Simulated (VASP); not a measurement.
# LaSb: electron bands, by element

LaSb, cubic, space group Fm3̄m (No. 225), with a = 6.490 Å. Calculated in VASP with the LDA functional (10 × 10 × 10 k-points). The size of the dots shows how much of each state lies on each element, as shares of the weight projected on atoms.

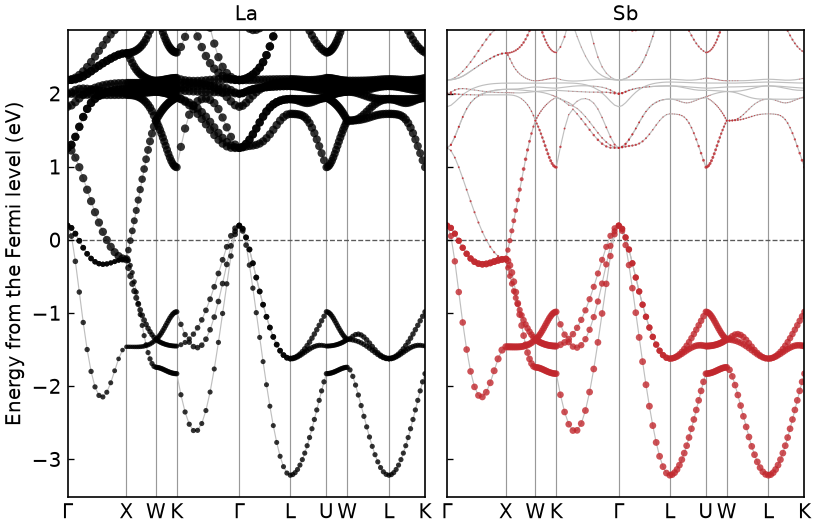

Within 0.3 eV of the Fermi level the states on these lines have 52 % of their weight on La and 48 % on Sb. Spin–orbit coupling is left out; with Sb in the crystal it would split and shift some of these bands, gaps included.

The run (VASP, SCF and bands, LDA, LaSb, 2 atoms, k-mesh 10×10×10, cutoff 400 eV) took 33 s on 2 MPI ranks of Intel Xeon 6975P-C (Granite Rapids), shared host.
